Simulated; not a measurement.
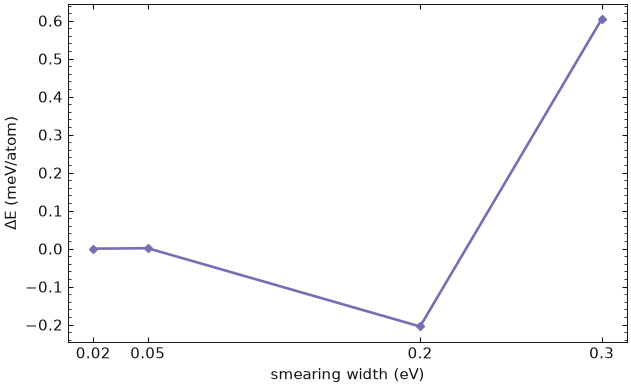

Convergence test: the smearing width is varied and all else is held.
The run: FeCo3 (P4/mmm, 4 atoms in the cell), by DFT PBEsol, scalar-relativistic, plane waves, PAW; cutoff 420 eV, 16×16×6 k-mesh, collinear spins, Methfessel–Paxton smearing.
ΔE is the free energy less its value at the smallest setting, 0.02 eV.
The atoms sit off their equilibrium sites.

From which setting is the free energy converged to 1 meV/atom?

The free energy is within 1 meV/atom of the smallest setting's value at every setting shown, 0.3 eV included. The largest deviation is 0.6 meV/atom.

Cost: 4 timed runs behind this (PBEsol single point) needed 44 to 56 s of wall time each, on one thread of Intel Xeon 6975P-C (Granite Rapids). Shared hosts; development build.
